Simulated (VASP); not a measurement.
# NaB3: structure and properties in VASP, part 4 of 4

Aim: relax NaB3, then compute properties on the relaxed cell. The cell is invented: other elements were put on sites of a known structure type. It may not be a known or stable phase. Left out of this account: 1 further run (phonons: its modes failed a check).

VASP 6.6.1, plane waves and PAW; the level of theory is named at each step.

Still holding for the runs below: The k-mesh is coarse for a metal.

So far. Step 5 (Band structure (SCAN + D3)): Of the bands kept, 3 cross the Fermi level on this path. Step 6 (Density of states (SCAN + D3)): The finer mesh and the other smearing move the Fermi level by +0.21 eV from the 7×7×7 run, one measure of the sampling error in the zero of the bands above. Of the states within 0.3 eV of the Fermi level, the largest shares in the PAW spheres are B p 38 % and B s 11 %. The rest lies in smaller channels or between the spheres.

### Step 8. Bands along the symmetry lines (HSE06)

This step: HSE06; plane waves and PAW (Na_pv, B); invented cell (VASP 6.6.1).

HSE06 mixes in a quarter of exact exchange at short range, at far higher cost; in semiconductors this cures much of the gap error, while metals seldom gain.

Input file INCAR:

```
SYSTEM = NaB3
PREC = Accurate
ENCUT = 420
EDIFF = 1E-06
NELM = 100
ISMEAR = -1
SIGMA = 0.05
LREAL = .FALSE.
ALGO = Normal
LHFCALC = .TRUE.
AEXX = 0.25
GGA = PE
HFSCREEN = 0.2
LASPH = .TRUE.
NBANDS = 14
PRECFOCK = Fast
LORBIT = 11
LWAVE = .FALSE.
LCHARG = .FALSE.
KPAR = 2
```

Input file POSCAR:

```
NaB3
1.0
    3.2740177630      0.0000000000      0.0000000000
    0.0000000000      3.2740177630      0.0000000000
    0.0000000000      0.0000000000      3.2740177630
Na B
1 3
Direct
    0.0000000000      0.0000000000      0.0000000000
    0.0000000000      0.5000000000      0.5000000000
    0.5000000000      0.0000000000      0.5000000000
    0.5000000000      0.5000000000      0.0000000000
```

Input file KPOINTS:

```
Automatic mesh
0
Gamma
4 4 4
0 0 0
```

Input file KPOINTS_OPT:

```
Line mode
6
Line-mode
Reciprocal
  0.00000000   0.00000000   0.00000000 GAMMA
  0.00000000   0.50000000   0.00000000 X

  0.00000000   0.50000000   0.00000000 X
  0.50000000   0.50000000   0.00000000 M

  0.50000000   0.50000000   0.00000000 M
  0.00000000   0.00000000   0.00000000 GAMMA

  0.00000000   0.00000000   0.00000000 GAMMA
  0.50000000   0.50000000   0.50000000 R

  0.50000000   0.50000000   0.50000000 R
  0.00000000   0.50000000   0.00000000 X

  0.50000000   0.50000000   0.00000000 M
  0.50000000   0.50000000   0.50000000 R
```

PAW data sets: Na_pv and B (PBE family, release 64).

The run starts from files that an earlier step left in the folder.

Command:

```bash
$ mpirun -np 2 vasp_std
```

The log of the run:

```text
[banner, memory and clock lines left out]
running    2 mpi-ranks, on    1 nodes
 distrk:  each k-point on    1 cores,    2 groups
 distr:  one band on    1 cores,    1 groups

 POSCAR found type information on POSCAR NaB
 POSCAR found :  2 types and       4 ions
 LDA part: xc-table for (Slater+PW92), standard interpolation
 found WAVECAR, reading the header
 POSCAR, INCAR and KPOINTS ok, starting setup
 FFT: planning ... GRIDC
 FFT: planning ... GRID_SOFT
 FFT: planning ... GRID
 reading WAVECAR
 the WAVECAR file was read successfully
 initial charge from wavefunction
 entering main loop
       N       E                     dE             d eps       ncg     rms          rms(c)
DAV:   1    -0.155728655164E+02   -0.15573E+02   -0.46286E-01   376   0.809E+00    0.467E-01
DAV:   2    -0.155712114725E+02    0.16540E-02   -0.83383E-03   378   0.152E+00    0.280E-01
DAV:   3    -0.155694462441E+02    0.17652E-02   -0.19665E-03   420   0.764E-01    0.147E-01
DAV:   4    -0.155690415885E+02    0.40466E-03   -0.52885E-04   368   0.305E-01    0.764E-02
DAV:   5    -0.155689431580E+02    0.98430E-04   -0.11906E-04   360   0.108E-01    0.401E-02
DAV:   6    -0.155689189505E+02    0.24208E-04   -0.28122E-05   358   0.394E-02    0.213E-02
DAV:   7    -0.155689130928E+02    0.58577E-05   -0.73632E-06   346   0.175E-02    0.114E-02
DAV:   8    -0.155689119826E+02    0.11102E-05   -0.19674E-06   346   0.924E-03    0.624E-03
DAV:   9    -0.155689121572E+02   -0.17464E-06   -0.50817E-07   230   0.492E-03
   1 F= -.15568912E+02 E0= -.15563044E+02  d E =-.117354E-01
 Start KPOINTS_OPT (optional k-point list driver)
k-point batch [1-10\36]
       N       E                     dE             ncg
DAV:   1    -0.179841157647E+03   -0.33013E+04      310
DAV:   2    -0.110140975037E+04   -0.92157E+03      316
DAV:   3    -0.115886804437E+04   -0.57458E+02      340
DAV:   4    -0.116057090843E+04   -0.17029E+01      360
DAV:   5    -0.116059486198E+04   -0.23954E-01      372
DAV:   6    -0.116059553162E+04   -0.66964E-03      380
DAV:   7    -0.116059555911E+04   -0.27487E-04      360
DAV:   8    -0.116059556000E+04   -0.88813E-06      282
[...]
k-point batch [31-36\36]
       N       E                     dE             ncg
DAV:   1     0.170812206074E+04   -0.38805E+04      168
DAV:   2     0.113784195493E+04   -0.57028E+03      216
DAV:   3     0.111199823451E+04   -0.25844E+02      186
DAV:   4     0.111159602526E+04   -0.40221E+00      222
DAV:   5     0.111159068961E+04   -0.53357E-02      228
DAV:   6     0.111159058415E+04   -0.10546E-03      234
DAV:   7     0.111159058098E+04   -0.31735E-05      202
DAV:   8     0.111159058085E+04   -0.12858E-06      162
```

The job ended after 95 s (2 MPI ranks of Intel Xeon Platinum 8488C (Sapphire Rapids), shared host; peak memory 0.44 GiB).

OUTCAR, selected parts (step 8):

```text
   k-points           NKPTS =     10   k-points in BZ     NKDIM =     64   number of bands    NBANDS=     14

   NELECT =      16.0000    total number of electrons

  exchange ACFDT corr.  =         0.00000000  see jH, gK, PRB 81, 115126

 E-fermi :   5.5688

 k-point     1 :       0.0000    0.0000    0.0000
  band No.  band energies     occupation
    ...
      5       2.4108      2.00000
      6       2.4108      2.00000
      7       2.4108      2.00000
      8       4.8885      2.00000
      9       4.8885      2.00000
     10      11.5871      0.00000
     11      11.5871      0.00000
     12      11.5871      0.00000
     13      13.4562      0.00000
     14      15.8421      0.00000

 POSITION                                       TOTAL-FORCE (eV/Angst)
 -----------------------------------------------------------------------------------
      0.00000      0.00000      0.00000         0.000000      0.000000      0.000000
      0.00000      1.63701      1.63701         0.000000      0.000000      0.000000
      1.63701      0.00000      1.63701         0.000000      0.000000      0.000000
      1.63701      1.63701      0.00000         0.000000      0.000000      0.000000
 -----------------------------------------------------------------------------------
    total drift:                                0.000001     -0.000000      0.000004

  FREE ENERGIE OF THE ION-ELECTRON SYSTEM (eV)
  ---------------------------------------------------
  free  energy   TOTEN  =       -15.5689121572 eV

  energy  without entropy=      -15.5571767668  energy(sigma->0) =      -15.56304446

[... 7 parts as in an earlier step ...]

[... 9 further parts left out ...]
```

The k-mesh is coarse for exact exchange; levels may shift by about 0.1 eV on a finer one.

Numbers from this step:

| Quantity | Value |
| --- | --- |
| free energy (TOTEN) | -15.57 eV |
| energy at zero smearing | -15.56 eV |
| Fermi energy | 5.569 eV |

The electronic bands at the labelled points (eV, zero at the Fermi level; # counts the bands kept):

```tsv
point	#2	#3	#4	#5	#6	#7	#8	#9
Γ	-3.16	-3.16	-3.16	-0.68	-0.68	6.02	6.02	6.02
X	-10.27	-1.40	-1.40	1.68	1.90	2.16	2.16	4.59
M	-7.80	-7.80	-5.43	2.22	2.22	2.26	4.43	5.78
Γ	-3.16	-3.16	-3.16	-0.68	-0.68	6.02	6.02	6.02
R	-5.50	-5.50	-5.50	-4.30	-4.30	-4.30	8.09	11.13
X	-10.27	-1.40	-1.40	1.68	1.90	2.16	2.16	4.59
jump to M	-7.80	-7.80	-5.43	2.22	2.22	2.26	4.43	5.78
R	-5.50	-5.50	-5.50	-4.30	-4.30	-4.30	8.09	11.13
```

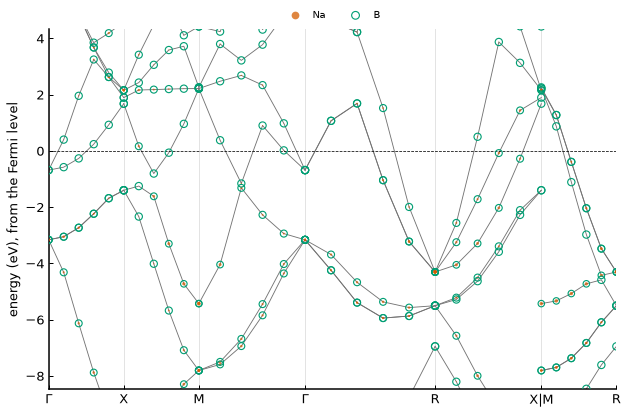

Electronic bands along the path; dots are coloured as in the legend, and their area grows with the weight.

There is no gap at this level.

### Step 9. Results

```json
{"relaxed volume": "8.774 Å³/atom", "relaxed conventional cell a, b, c": "3.274, 3.274, 3.274 Å", "space group after relaxing, within 0.02 Å": "Pm-3m (No. 221)", "band gap": "none, a metal", "DOS at the Fermi level": "0.909 states/eV/cell", "band gap (HSE06)": "none, a metal"}
```

**Reading.** With SCAN + D3, NaB3 relaxes to 8.774 Å³/atom in space group Pm-3m (held by the symmetry of the run) and comes out as a metal. Band structure (SCAN + D3): Of the bands kept, 3 cross the Fermi level on this path. Bands along the symmetry lines (HSE06): Of the bands kept, 3 cross the Fermi level on this path. The other levels ran on the cell relaxed with SCAN + D3, and without spin-orbit coupling unless named. The k-sampling is coarse for a metal, so the Fermi level, pressures and the shape of the cell carry errors. No search among competing phases was made. All values are for a static lattice at zero temperature.

[Lines on the potential files, build, host, timing and source positions are cut from VASP's logs without a mark.]

[Logs are printed without paths, hosts, clocks, repeated set-up lines and the standing remarks that a program may print on its own settings, such as how far it seeks lower states.]

[Hosts, paths, dates, database ids (printed as entryN), source tags and the programs' standing remarks are cut or masked in the printed files.]

[A measured line is paired with the nearest computed mode of its activity, which favours agreement.]

[In band tables of VASP the shares of atoms and orbitals are scaled to a sum of 1 inside the atoms' spheres.]
